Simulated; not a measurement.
**Al2O3: 6 runs along one coordinate**

System: Al2O3 (5 atoms in the cell).
Method: DFT PBEsol, scalar-relativistic, plane waves, PAW, no spin polarisation.

The 6 runs differ only in the geometry, by an even scaling of the cell at fixed fractional positions. The structure derives from a Materials Project entry.

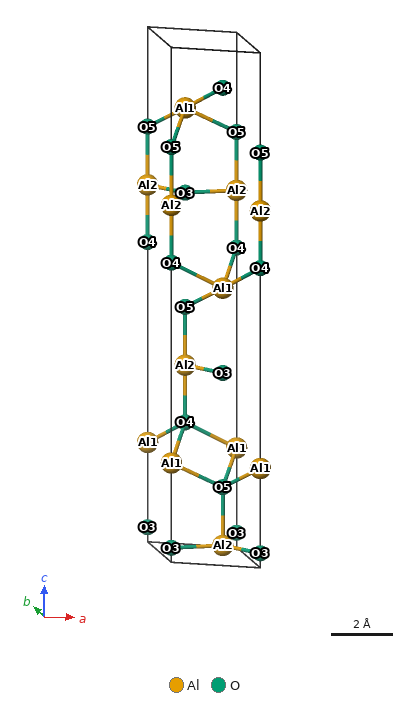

Figure 1. The structure of run 4 (ball-and-stick view of the cell 3 times as large as that of the calculation, set on its symmetry axes, seen slightly off an axis; atoms are numbered from 1 in the order of the input).

## Input of run 4
```yaml
crystal:
  lattice:
    - [1.5211668657, 0.8782460994, 5.8254039072]
    - [-1.5211668657, 0.8782460994, 5.8254039072]
    - [0.0, -1.7564921988, 5.8254039072]
  atoms:
    - { symbol: Al, position: [0.8070651802, 0.8070651802, 0.8070651802] }
    - { symbol: Al, position: [0.3067248796, 0.3067248796, 0.3067248796] }
    - { symbol: O, position: [0.9717880947, 0.9717880947, 0.9717880947] }
    - { symbol: O, position: [0.4178820208, 0.4178820208, 0.4178820208] }
    - { symbol: O, position: [0.1935388047, 0.1935388047, 0.1935388047] }
basis:
  ecutwfc: 520.0
kpoints:
  mp_grid: { grid: [9, 9, 9] }
hamiltonian:
  xc: pbesol
scf:
  occupations: { method: gaussian, width: 0.05 }
output:
  forces: true
  stress: true
  eigenvalues: true
```

Command:
```bash
dft run input.yaml --threads 1 --pin off --max-ram 2048MiB --backend cpu --events-out ev --progress --plain --runs-dir out
```

Run 3 differs from it as follows:
```diff
-    - [1.5211668657, 0.8782460994, 5.8254039072]
-    - [-1.5211668657, 0.8782460994, 5.8254039072]
-    - [0.0, -1.7564921988, 5.8254039072]
+    - [1.4943646002, 0.8627718042, 5.7227629505]
+    - [-1.4943646002, 0.8627718042, 5.7227629505]
+    - [0.0, -1.7255436084, 5.7227629505]
```

## Results, with one run withheld

```csv
run,volume per atom (Å³),"free energy per atom, from the lowest run given (meV)",pressure (GPa),gap on the mesh (eV)
1,8.369,42.34,22.03,4.81
2,8.611,15.49,13.70,4.55
3,8.854,?,?,?
4,9.339,0.00,−5.60,3.85
5,9.582,12.30,−10.51,3.63
6,9.824,31.47,−14.79,3.42
```

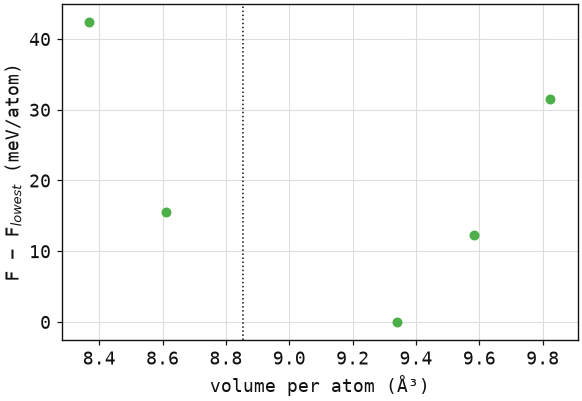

Figure 2. Free energy per atom of the runs given; the dotted line marks run 3.

What should run 3 give?

A cubic polynomial in V^(−2/3) (the Birch–Murnaghan form), fitted to the 5 runs given, misses them by under 0.01 meV per atom. With x = V^(−2/3) − 0.22916 Å⁻², it reads F = −4.3027 − 177.71 x + 2.7168e+05 x² − 7211.8 x³ (meV per atom). At run 3 it gives 0.39 meV per atom, and the run itself gives 0.38. The slope of the fit gives a pressure −dF/dV of 6.38 GPa there, and the run prints 6.38 GPa. The fit has its minimum at 9.096 Å³ per atom, where V d²F/dV² gives 224 GPa. Cell shape and fractional positions are held, so this is the stiffness under even scaling; the relaxed bulk modulus wasn't computed. The gap on the mesh goes, without turning, from 4.81 eV in run 1 to 3.42 eV in run 6; run 3 has 4.31 eV. These are gaps of this functional on this mesh, which can miss the band edges; they aren't the measured gap.

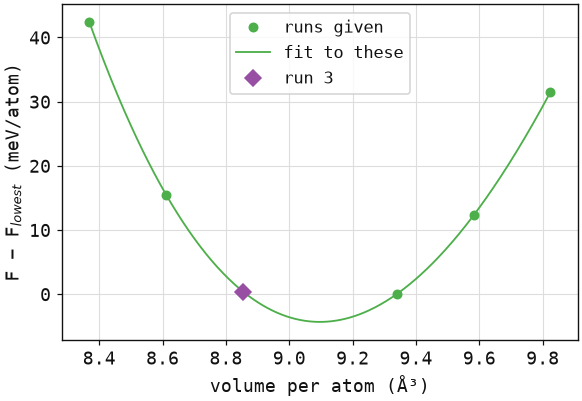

Figure 3. The fit and the withheld run.

## Output, shortened to warnings, some set-up lines, iterations and results (run 3)
```
Basis set: ecut = 520 eV, 1221 PW (Γ), FFT grids on a1−a3, a2−a3, a3, exchange–correlation on 48×48×90 points (8 copies of the dense FFT grid, shifted against one another)
Symmetry: 6 space group operations
k-points: 85 of 729 (time reversal used)
Initial density: superposition of atomic densities (neutral atoms: chi_scale 0, normalization atom), corrected by the library's trained network
[...]
SCF iter   1: F=—  HF=-2738.898272 eV  |F-HF|=—  |Δ(HF+E_count)|=         —  Δρ=1.40e-2  dr2=6.81e-2  ethr=1.77e-3  ⟨swp⟩=6.0  Hψ=8386  notcnv=0
SCF iter   2: F=—  HF=-2738.878660 eV  |F-HF|=—  |Δ(HF+E_count)|=   1.96e-2  Δρ=1.91e-3  dr2=1.42e-3  ethr=2.84e-4  ⟨swp⟩=2.9  Hψ=3331  notcnv=0  defer=82
SCF iter   3: F=—  HF=-2738.878464 eV  |F-HF|=—  |Δ(HF+E_count)|=   1.96e-4  Δρ=7.58e-4  dr2=1.21e-4  ethr=5.91e-6  ⟨swp⟩=2.8  Hψ=2299  notcnv=0
SCF iter   4: F=—  HF=-2738.878474 eV  |F-HF|=—  |Δ(HF+E_count)|=   1.00e-5  Δρ=7.60e-5  dr2=2.12e-6  ethr=5.04e-7  ⟨swp⟩=2.0  Hψ=2140  notcnv=0
SCF iter   5: F=—  HF=-2738.878455 eV  |F-HF|=—  |Δ(HF+E_count)|=   1.92e-5  Δρ=1.51e-5  dr2=4.39e-8  ethr=8.82e-9  ⟨swp⟩=2.0  Hψ=2125  notcnv=0
SCF iter   6: F=-2738.878455 eV  HF=-2738.878455 eV  |F-HF|=1.73e-9  |Δ(HF+E_count)|=   1.15e-8  Δρ=4.32e-6  dr2=4.98e-9  ethr=1.83e-10  ⟨swp⟩=2.1  Hψ=4918  notcnv=0
SCF 1 converged in 6 iterations: F = -2738.878455 eV  dr2 = 4.98e-9
SCF converged after 6 iterations
Free energy (F): -2738.878455 eV
Harris-Foulkes:  -2738.878455 eV  (|F-HF|=1.73e-9)
Internal energy: -2738.878455 eV  (E = F + TS)
E sigma→0 (E₀):  -2738.878455 eV
Fermi energy:    10.115457 eV
--- Per-component energies (eV) ---
  E_band       = 21.151592
  E_kinetic    = 589.162255
  E_local      = -1022.103957  (includes V_loc(G=0)·N_el)
  E_nonlocal   = 164.727508
  E_hartree    = 376.185902
  E_xc         = -302.584951
  E_vxc        = -345.790957  (∫ρ·V_xc dr)
  E_paw        = -1369.062734  (= ΣΔE_a)
  E_vpaw       = -117.217050  (= ΣTr[D̂ρ^β])
  E_aug_tail   = 0.002317  (compensation charges beyond the density's cutoff)
  E_ewald      = -1175.348937
  E_core_change = 0.144142  (= ΣΔE_core)
  E_smearing   = -0.000000  (= −TS)
  E_closure    = 0.000000  (closes the sum)
  Σ components = -2738.878455   (vs F -2738.878455, Δ=0.00e0)
--- Forces (eV/Å), atoms counted from 1 ---
  atom   1  Al    -0.00000000    -0.00000000    -0.00782142
  atom   2  Al     0.00000000     0.00000000    -0.01061037
  atom   3  O     -0.00000000     0.00000000    -0.00325903
  atom   4  O      0.00000000    -0.00000000    -0.04787578
  atom   5  O      0.00000000     0.00000000     0.06955423
  max |Σ_I F_I| component: 1.24e-5 eV/Å
--- Stress (GPa, compression-positive) ---
        6.760068       0.000000       0.000000
        0.000000       6.760068       0.000000
        0.000000      -0.000000       5.632828
  P = ⅓ Tr σ = 6.3843 GPa (63.843 kbar)
```

Run times: 6 timed runs behind this (PBEsol single point; inputs of 5 atoms) needed 3.1 to 5.4 s of wall time each (median 4.4 s), on one thread of Intel Xeon 6975P-C (Granite Rapids). The hosts were shared, so the times are rough. The program was a development build.
